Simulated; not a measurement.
## ThIrSi: geometry relaxation

ThIrSi (I4₁md, 6 atoms in the cell), computed with DFT PBE, scalar-relativistic, plane waves, PAW, no spin polarisation.

The structure derives from a Materials Project entry. It belongs to a series of runs on one base structure; here: volume 21.066 Å³/atom. Figures and captions count atoms from 1; the log counts them from 0 in places.

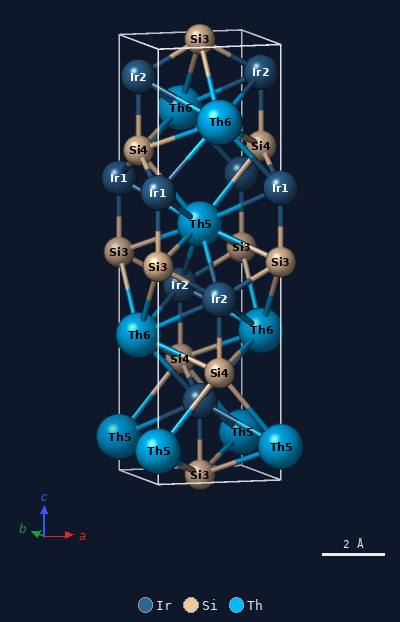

Figure 1. The structure as given in the input (ball-and-stick view of the cell 2 times as large as that of the calculation, set on its symmetry axes, seen slightly off an axis; atoms are numbered from 1 in the order of the input).

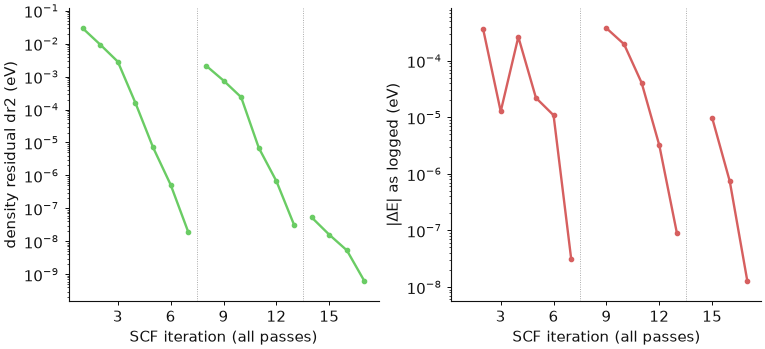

Figure 2. Convergence of the self-consistent field: density residual dr2 and size of the energy change against the SCF iteration. The dotted lines part the SCF passes of the relaxation: geometry steps, rejected trials and re-solves on a re-selected basis. The passes take 7, 6 and 4 iterations.

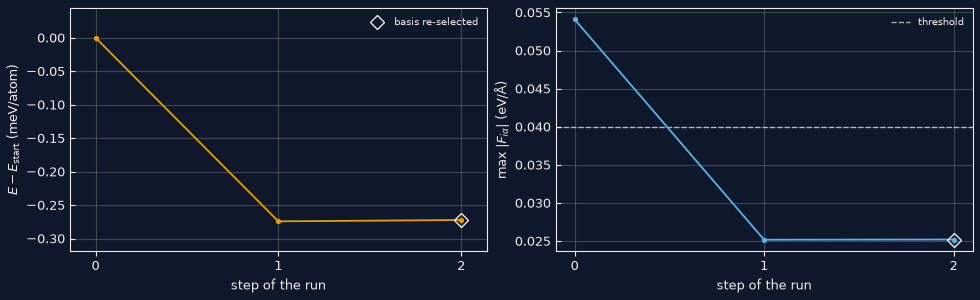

Figure 3. Progress of the relaxation, step by step (the first geometry is step 0 here and step 1 in the log). The largest moves relative to the cell, 0.013 Å, are those of Th5 and Th6. By element the largest moves are Th 0.013 Å, Ir 0.009 Å, Si 0.003 Å. Among the contacts that change: Ir1–Th6 3.073 → 3.093 Å, Ir1–Th5 3.258 → 3.246 Å, Si3–Th6 3.262 → 3.253 Å. The space group stays I4_1md (No. 109). Over 1 geometry step the energy falls by 0.3 meV per atom. Largest force component: 0.054 eV/Å at the start, 0.025 eV/Å at the end. The pressure goes from 0.22 to 0.09 GPa. A last SCF at the same geometry on a re-selected plane-wave basis shifts the energy by +0.0 meV per atom. (Atoms are counted from 1 in the order of the input.)

The input that produced these results follows, with the program's output.

**The input**
```yaml
crystal:
  lattice:
    - [-2.1003621898, 2.1003621898, 7.1627585599]
    - [2.1003621898, -2.1003621898, 7.1627585599]
    - [2.1003621898, 2.1003621898, -7.1627585599]
  atoms:
    - { symbol: Ir, position: [0.6698791456, 0.6698791456, 0.0] }
    - { symbol: Ir, position: [0.4198791456, 0.9198791456, 0.5] }
    - { symbol: Si, position: [0.5006550389, 0.5006550389, 0.0] }
    - { symbol: Si, position: [0.2506550389, 0.7506550389, 0.5] }
    - { symbol: Th, position: [0.0764658155, 0.0764658155, 0.0] }
    - { symbol: Th, position: [0.8264658155, 0.3264658155, 0.5] }
basis:
  ecutwfc: 420
  ecutrho_ratio: 4
kpoints:
  mp_grid: { grid: [6, 6, 6] }
hamiltonian:
  xc: pbe
scf:
  occupations: { method: gaussian, width: 0.05 }
output:
  forces: true
  stress: true
  eigenvalues: true
relax:
  f_tol: 0.04
  max_steps: 40
  cell: { stress_tol: 0.4, fix: [volume] }
```

Launched with:
```bash
dft run input.yaml --threads 8 --pin off --max-ram 12288MiB --backend cpu --events-out ev --progress --plain --runs-dir out
```

**The program's output**
```
basis.fft_grid_basis auto: the FFT boxes are laid along the combinations [[1, 0, 1], [0, 1, 1], [0, 0, 1]] of the cell's own vectors, 4.201, 4.201 and 7.754 Å long. The dense box has 30×30×54 points. Along the cell's own vectors, as sized, it would have 54×54×54, 3.24 times as many. Of the 8 symmetry operations that the crystal satisfies within crystal.symmetry.tolerance (time reversal apart; of a slab, those that keep its plane) the dense box along the cell's own vectors carries 8, and the one as laid loses 6 of those. basis.fft_grid_basis: typed keeps the cell's own vectors: state it where this run's energies or levels are differenced outside the engine with another run's, or held beside a run that keeps those vectors.
Engine: dft, aarch64-unknown-linux-gnu
Pseudopotentials: kind: paw
Pseudopotential: Ir, paw, valence charge 17, recommended cutoff 420 eV (normal), Ir.paw
Pseudopotential: Si, paw, valence charge 4, recommended cutoff 420 eV (normal), Si.paw
Pseudopotential: Th, paw, valence charge 12, recommended cutoff 420 eV (normal), Th.paw
Functional definition: PBE
  parameter kappa = 0.804
  parameter beta = 0.06672455060314922
  exchange = pbe_x(kappa = kappa, mu = beta*pi^2/3)
  correlation = pbe_c(beta = beta)
Crystal: 6 atoms, lattice volume = 126.395 Å³
Basis set: ecut = 420 eV, 2451 PW (Γ), FFT grids on a1+a3, a2+a3, a3, exchange–correlation on 60×60×108 points (8 copies of the dense FFT grid, shifted against one another)
Bands: 40, of which v1, the nominal top of the filled ones, is band 33 counted from 1 (32 counted from 0)
Symmetry: 8 space group operations
Space group: I41md (ITA 109), of the structure as read, at distance tolerance 5.0e-5 Å
k-points: 30 of 216 (time reversal used)
Non-local potential: Ir, projectors of the file, l = 0: 3, l = 1: 2, l = 2: 2, l = 3: 1
Non-local potential: Si, projectors of the file, l = 0: 2, l = 1: 2, l = 2: 2
Non-local potential: Th, projectors of the file, l = 0: 3, l = 1: 2, l = 2: 2, l = 3: 3
PAW form: soft (Blöchl's): semilocal exchange-correlation on the pseudo side does not see the compensation charge
PAW one-centre angular grid: Ir, 590 points (default); XC on 64 Gauss nodes
PAW one-centre angular grid: Si, 110 points (default); XC on 64 Gauss nodes
PAW one-centre angular grid: Th, 590 points (default); XC on 64 Gauss nodes
Initial density: superposition of atomic densities (neutral atoms: chi_scale 0, normalization atom), corrected by the library's trained network
Initial wavefunctions: pseudopotential atomic-orbital guess
Functional: x = pbe(κ = 0.804, μ = 0.2195149727645171), c = pbe(β = 0.06672455060314922)
SCF iter   1: F=—  HF=-51615.679416 eV  |F-HF|=—  |Δ(HF+E_count)|=         —  Δρ=5.54e-3  dr2=2.94e-2  ethr=1.77e-3  ⟨swp⟩=6.0  Hψ=4874  notcnv=0
preconditioner: auto → Kerker (q_TF=auto, 2.448 Å⁻¹)  [metal: Δε(μ)=0.026 eV  Ē_g=8.500 eV  σ=0.050 eV  W_gap=0.28  n_scr=32 (ndim 8)  ℏωp=22.4 eV  f_vac=0.000  D(μ)=2.82/eV (n_scr^D=20)]
SCF iter   2: F=—  HF=-51615.679783 eV  |F-HF|=—  |Δ(HF+E_count)|=   3.67e-4  Δρ=3.05e-3  dr2=9.35e-3  ethr=4.45e-5  ⟨swp⟩=2.6  Hψ=1994  notcnv=0  defer=57
SCF iter   3: F=—  HF=-51615.679771 eV  |F-HF|=—  |Δ(HF+E_count)|=   1.27e-5  Δρ=1.37e-3  dr2=2.83e-3  ethr=1.42e-5  ⟨swp⟩=2.1  Hψ=1646  notcnv=0  defer=57
SCF iter   4: F=—  HF=-51615.679506 eV  |F-HF|=—  |Δ(HF+E_count)|=   2.65e-4  Δρ=2.76e-4  dr2=1.58e-4  ethr=4.28e-6  ⟨swp⟩=2.1  Hψ=1546  notcnv=0  defer=57
SCF iter   5: F=—  HF=-51615.679484 eV  |F-HF|=—  |Δ(HF+E_count)|=   2.21e-5  Δρ=7.79e-5  dr2=7.08e-6  ethr=2.39e-7  ⟨swp⟩=2.3  Hψ=1603  notcnv=0  defer=57
SCF iter   6: F=—  HF=-51615.679495 eV  |F-HF|=—  |Δ(HF+E_count)|=   1.09e-5  Δρ=1.76e-5  dr2=5.18e-7  ethr=1.07e-8  ⟨swp⟩=2.2  Hψ=1885  notcnv=0  defer=58
SCF iter   7: F=-51615.679495 eV  HF=-51615.679495 eV  |F-HF|=4.33e-9  |Δ(HF+E_count)|=   3.13e-8  Δρ=3.48e-6  dr2=1.90e-8  ethr=1.52e-10  ⟨swp⟩=13.6  Hψ=5739  notcnv=0
SCF 1 converged in 7 iterations: F = -51615.679495 eV  dr2 = 1.90e-8
  greatest PAW one-centre occupation: 1.000 electrons in one spin orbital (limit 2), on the Ir atom at site 1 (counted from 0), in its partial waves of l = 0
relax step   1: F+E_penalty+E_count = -51615.67949457 eV  Δ(F+E_penalty+E_count) = +0.000e0 eV  max|allowed force component| = 5.409e-2 eV/Å  Δτ_max = 0.0000 Å  P = +0.222 GPa  Ω = 126.395 Å³  fix = [volume]  reactions: volume +0.222 GPa  (7 SCF iters, dr2 threshold 1.00e-7 eV, accepted)
Basis set: ecut = 420 eV, 2437 PW (Γ), FFT grids on a1+a3, a2+a3, a3, exchange–correlation on 60×60×108 points (8 copies of the dense FFT grid, shifted against one another)
Initial density: handed on by an earlier stage of this run
Initial wavefunctions: those handed on with the density
iter 1 solved again at ethr=2.87e-6 eV; its pass at ethr=3.10e-3 eV (dr2=1.90e-3 eV) is discarded
SCF iter   1: F=—  HF=-51615.681753 eV  |F-HF|=—  |Δ(HF+E_count)|=         —  Δρ=1.17e-3  dr2=2.16e-3  ethr=2.87e-6  ⟨swp⟩=2.5  Hψ=6844  notcnv=0
preconditioner: auto → Kerker (q_TF=auto, 2.448 Å⁻¹)  [metal: Δε(μ)=0.005 eV  Ē_g=8.505 eV  σ=0.050 eV  W_gap=0.06  n_scr=32 (ndim 8)  ℏωp=22.4 eV  f_vac=0.000  D(μ)=3.14/eV (n_scr^D=24)]
SCF iter   2: F=—  HF=-51615.681375 eV  |F-HF|=—  |Δ(HF+E_count)|=   3.78e-4  Δρ=6.66e-4  dr2=7.56e-4  ethr=2.87e-6  ⟨swp⟩=1.1  Hψ=1217  notcnv=0
SCF iter   3: F=—  HF=-51615.681179 eV  |F-HF|=—  |Δ(HF+E_count)|=   1.97e-4  Δρ=3.11e-4  dr2=2.36e-4  ethr=1.15e-6  ⟨swp⟩=2.0  Hψ=1681  notcnv=0
SCF iter   4: F=—  HF=-51615.681138 eV  |F-HF|=—  |Δ(HF+E_count)|=   4.07e-5  Δρ=7.12e-5  dr2=6.87e-6  ethr=3.57e-7  ⟨swp⟩=2.0  Hψ=1599  notcnv=0
SCF iter   5: F=—  HF=-51615.681141 eV  |F-HF|=—  |Δ(HF+E_count)|=   3.22e-6  Δρ=2.37e-5  dr2=6.71e-7  ethr=1.04e-8  ⟨swp⟩=2.0  Hψ=2003  notcnv=0
SCF iter   6: F=-51615.681141 eV  HF=-51615.681141 eV  |F-HF|=9.80e-9  |Δ(HF+E_count)|=   8.98e-8  Δρ=4.48e-6  dr2=3.19e-8  ethr=2.77e-10  ⟨swp⟩=9.2  Hψ=5234  notcnv=0
SCF 2 converged in 6 iterations: F = -51615.681141 eV  dr2 = 3.19e-8
relax step   2: F+E_penalty+E_count = -51615.68114109 eV  Δ(F+E_penalty+E_count) = -1.647e-3 eV  max|allowed force component| = 2.517e-2 eV/Å  Δτ_max = 0.0129 Å  P = +0.094 GPa  Ω = 126.395 Å³  energy of the carried Pulay correction = +9.183e-18 eV  fix = [volume]  reactions: volume +0.094 GPa  (6 SCF iters, dr2 threshold 1.83e-7 eV, accepted)
Initial wavefunctions: pseudopotential atomic-orbital guess (no wavefunctions were taken with the density)
iter 1 solved again at ethr=3.26e-7 eV; its pass at ethr=3.10e-3 eV (dr2=2.15e-4 eV) is discarded
SCF iter   1: F=—  HF=-51615.681119 eV  |F-HF|=—  |Δ(HF+E_count)|=         —  Δρ=2.49e-5  dr2=5.34e-8  ethr=3.26e-7  ⟨swp⟩=3.4  Hψ=7900  notcnv=0
eigensolver tolerance schedule: the retry pair's looser diagonalisation over-reported the residual by 4025.10 of it (diagonalisation noise at 0.73 of the residual, at the tolerance the schedule requests for it); recorded, not acted on — ethr = c·dr2/N_el stays at c = 1.0e-1
preconditioner: auto → Kerker (q_TF=auto, 2.448 Å⁻¹)  [metal: Δε(μ)=0.027 eV  Ē_g=8.502 eV  σ=0.050 eV  W_gap=0.28  n_scr=32 (ndim 8)  ℏωp=22.4 eV  f_vac=0.000  D(μ)=3.15/eV (n_scr^D=24)]
SCF iter   2: F=—  HF=-51615.681129 eV  |F-HF|=—  |Δ(HF+E_count)|=   9.83e-6  Δρ=1.27e-5  dr2=1.59e-8  ethr=8.09e-11  ⟨swp⟩=3.0  Hψ=2939  notcnv=0
SCF iter   3: F=—  HF=-51615.681129 eV  |F-HF|=—  |Δ(HF+E_count)|=   7.42e-7  Δρ=2.45e-6  dr2=5.33e-9  ethr=2.42e-11  ⟨swp⟩=2.0  Hψ=1698  notcnv=0
SCF iter   4: F=-51615.681129 eV  HF=-51615.681129 eV  |F-HF|=3.33e-9  |Δ(HF+E_count)|=   1.26e-8  Δρ=9.98e-7  dr2=6.14e-10  ethr=5.82e-12  ⟨swp⟩=9.0  Hψ=4536  notcnv=0
SCF 3 converged in 4 iterations: F = -51615.681129 eV  dr2 = 6.14e-10
relax step   3: F+E_penalty+E_count = -51615.68112944 eV  Δ(F+E_penalty+E_count) = +1.165e-5 eV  max|allowed force component| = 2.519e-2 eV/Å  Δτ_max = 0.0000 Å  P = +0.094 GPa  Ω = 126.395 Å³  fix = [volume]  reactions: volume +0.094 GPa  stress off target by 9.23e-2 GPa on what of the cell is left free  SCF on the basis re-selected at this cell (its energy is not comparable with the rows above)  (4 SCF iters)
basis re-selected at this cell: Δ(F+E_penalty+E_count) = +1.165e-5 eV, ΔP = +0.000 GPa vs the last step (what re-selecting the basis moved, of the pressure what is left beyond the Pulay correction that the steps carried, after the strain that the cell walked since its last selection, with what the two solves' SCF thresholds leave and, on support functions, any second-order correction that the steps lacked; it is no measure of the basis error at this ecutwfc). This SCF's stress stands 9.23e-2 GPa from its target on what of the cell is left free (relax.cell.stress_tol is 4.00e-1 GPa) and its largest allowed force component is 2.52e-2 eV/Å (relax.f_tol is 4.00e-2 eV/Å): within both
SCF converged after 4 iterations
Free energy (F): -51615.681129 eV
Harris-Foulkes:  -51615.681129 eV  (|F-HF|=3.33e-9)
Internal energy: -51615.677192 eV  (E = F + TS)
E sigma→0 (E₀):  -51615.679161 eV
Entropy (-TS):   -0.003937 eV (-0.656 meV/atom)
Fermi energy:    15.727711 eV
--- Per-component energies (eV) ---
  E_band       = -395.816773
  E_kinetic    = 1781.841256
  E_local      = -4555.413308  (includes V_loc(G=0)·N_el)
  E_nonlocal   = 514.762720
  E_hartree    = 1739.025170
  E_xc         = -1426.742935
  E_vxc        = -1052.194198  (∫ρ·V_xc dr)
  E_paw        = -43570.052481  (= ΣΔE_a)
  E_vpaw       = -562.863182  (= ΣTr[D̂ρ^β])
  E_aug_tail   = 0.000131  (compensation charges beyond the density's cutoff)
  E_ewald      = -6099.097745
  E_smearing   = -0.003937  (= −TS)
  E_closure    = -0.000000  (closes the sum)
  Σ components = -51615.681129   (vs F -51615.681129, Δ=0.00e0)
--- Forces (eV/Å), atoms counted from 1 ---
  atom   1  Ir     0.00000000    -0.00000000    -0.00684731
  atom   2  Ir     0.00000000     0.00000000    -0.00684731
  atom   3  Si    -0.00000000    -0.00000000     0.02519466
  atom   4  Si     0.00000000     0.00000000     0.02519466
  atom   5  Th     0.00000000    -0.00000000    -0.01834744
  atom   6  Th     0.00000000     0.00000000    -0.01834744
  max |Σ_I F_I| component: 1.92e-7 eV/Å
--- Stress (GPa, compression-positive) ---
        0.047951       0.000000       0.000000
        0.000000       0.047951      -0.000000
        0.000000       0.000000       0.186464
  P = ⅓ Tr σ = 0.0941 GPa (0.941 kbar)
--- Band table (eV; the first three rows and the last of 30) ---
  k-point 0: bands = ["-76.0114", "-76.0114", "-32.9870", "-32.9840", "-32.9840", "-32.9820", "-32.8383", "-32.8383", "-23.6545", "-23.6286", "-2.0480", "-1.5115", "-1.5115", "-1.4734", "-1.4734", "-1.4261", "5.8071", "7.7904", "10.2467", "10.9383", "11.7685", "11.7685", "11.9199", "12.2940", "12.7903", "12.7903", "12.7961", "13.1566", "13.4342", "15.0903", "15.0903", "15.5468", "16.0872", "16.0872", "16.1536", "16.1744", "17.5972", "17.5972", "17.9778", "18.0431"]
  k-point 1: bands = ["-76.0114", "-76.0114", "-32.9865", "-32.9848", "-32.9846", "-32.9822", "-32.8390", "-32.8388", "-23.6465", "-23.6257", "-1.9697", "-1.6335", "-1.6069", "-1.6027", "-1.5568", "-1.4222", "6.4516", "7.8238", "10.6172", "11.1520", "11.3431", "11.6726", "11.9976", "12.2437", "12.7141", "12.7605", "12.9812", "13.0797", "13.5581", "14.3095", "14.7880", "15.5036", "15.7240", "16.1835", "16.4974", "16.7078", "17.4889", "17.6155", "17.8642", "18.0408"]
  k-point 2: bands = ["-76.0114", "-76.0114", "-32.9865", "-32.9861", "-32.9845", "-32.9826", "-32.8400", "-32.8398", "-23.6311", "-23.6208", "-1.8621", "-1.8142", "-1.7822", "-1.7427", "-1.6656", "-1.4737", "7.2734", "7.7515", "10.5121", "11.1633", "11.6865", "11.7922", "12.1513", "12.4199", "12.7291", "13.1209", "13.2504", "13.5825", "13.9877", "14.0228", "14.1858", "14.8083", "15.3269", "15.3989", "16.2451", "16.7099", "17.6932", "17.7879", "17.8319", "17.9349"]
  k-point 29: bands = ["-76.0114", "-76.0114", "-32.9845", "-32.9845", "-32.9840", "-32.9840", "-32.8383", "-32.8383", "-23.6416", "-23.6416", "-1.7563", "-1.7563", "-1.5339", "-1.5339", "-1.4503", "-1.4503", "6.6884", "6.6884", "10.6174", "10.6174", "11.6257", "11.6257", "12.3031", "12.3031", "12.9667", "12.9667", "13.0105", "13.0105", "14.1022", "14.1022", "15.0598", "15.0598", "16.0692", "16.0692", "16.4481", "16.4481", "17.7176", "17.7176", "17.9985", "17.9985"]
--- Relaxed structure (2 steps of the walk, 2 accepted, 1 SCFs on fresh bases) ---
  F+E_penalty+E_count = -51615.68112944 eV   max|allowed force component| = 2.519e-2 eV/Å   (the final SCF, on the basis selected at the relaxed cell)
  cell:  # Å, volume = 126.3946 Å³
    - [-2.0968610301209, 2.0968610301209, 7.186698055766359]
    - [2.0968610301209, -2.0968610301209, 7.186698055766359]
    - [2.0968610301209, 2.0968610301209, -7.186698055766359]
  atoms:
    - { symbol: Ir, position: [0.669218282081016, 0.669218282081016, 3.243757959339104e-34] }
    - { symbol: Ir, position: [0.4192182820810159, 0.9192182820810157, 0.49999999999999994] }
    - { symbol: Si, position: [0.5004166489714553, 0.5004166489714553, 5.611515213766344e-34] }
    - { symbol: Si, position: [0.2504166489714553, 0.7504166489714552, 0.49999999999999994] }
    - { symbol: Th, position: [0.07736506894752875, 0.07736506894752875, -8.560023073528701e-35] }
    - { symbol: Th, position: [0.8273650689475287, 0.3273650689475288, 0.49999999999999994] }
```

**Trajectory as extended XYZ (Å, eV, eV/Å), 3 frames, from step=1 to step=3**
```
6
Lattice="-2.1004 2.1004 7.1628 2.1004 -2.1004 7.1628 2.1004 2.1004 -7.1628" Properties=species:S:1:pos:R:3:forces:R:3 step=1 energy=-51615.67949 pressure_GPa=0.22
Ir    0.0000    0.0000    9.5964    0.0000   0.0000  -0.0540
Ir    2.1004    0.0000    6.0150    0.0000   0.0000  -0.0540
Si    0.0000    0.0000    7.1721    0.0000   0.0000  -0.0001
Si    2.1004    0.0000    3.5908    0.0000   0.0000  -0.0001
Th    0.0000    0.0000    1.0954    0.0000   0.0000   0.0541
Th    0.0000    2.1004    4.6768    0.0000   0.0000   0.0541
6
Lattice="-2.0969 2.0969 7.1867 2.0969 -2.0969 7.1867 2.0969 2.0969 -7.1867" Properties=species:S:1:pos:R:3:forces:R:3 step=2 energy=-51615.68114 pressure_GPa=0.09
Ir    0.0000    0.0000    9.6189    0.0000   0.0000  -0.0068
Ir    2.0969    0.0000    6.0256    0.0000   0.0000  -0.0068
Si    0.0000    0.0000    7.1927    0.0000   0.0000   0.0252
Si    2.0969    0.0000    3.5993    0.0000   0.0000   0.0252
Th    0.0000    0.0000    1.1120    0.0000   0.0000  -0.0184
Th    0.0000    2.0969    4.7053    0.0000   0.0000  -0.0184
6
Lattice="-2.0969 2.0969 7.1867 2.0969 -2.0969 7.1867 2.0969 2.0969 -7.1867" Properties=species:S:1:pos:R:3:forces:R:3 step=3 energy=-51615.68113 pressure_GPa=0.09
Ir    0.0000    0.0000    9.6189    0.0000   0.0000  -0.0068
Ir    2.0969    0.0000    6.0256    0.0000   0.0000  -0.0068
Si    0.0000    0.0000    7.1927    0.0000   0.0000   0.0252
Si    2.0969    0.0000    3.5993    0.0000   0.0000   0.0252
Th    0.0000    0.0000    1.1120    0.0000   0.0000  -0.0183
Th    0.0000    2.0969    4.7053    0.0000   0.0000  -0.0183
```

**Summary**

| quantity | value |
| --- | --- |
| outcome | converged |
| space group (tolerance 0.01 Å) | I4₁md (109) |
| electrons treated | 66 |
| free energy | −51615.6811 eV |
| Fermi energy | 15.728 eV |
| gap on the k-point mesh | none (metallic) |
| pressure | 0.09 GPa |
| final volume | 126.39 Å³ |
| largest force (length of the vector) at the end | 0.025 eV/Å |
| final cell | a = 7.774 Å, b = 7.774 Å, c = 7.774 Å, α = 148.71°, β = 148.71°, γ = 44.84° |
| hardware | 8 threads of Arm Neoverse V1, 24 GiB of memory available, shared host |
| wall time | 7.4 s (CPU time 55 s) |
| peak memory | 0.62 GiB |

**Remarks**

Spin–orbit coupling is left out, which matters for Ir and Th.
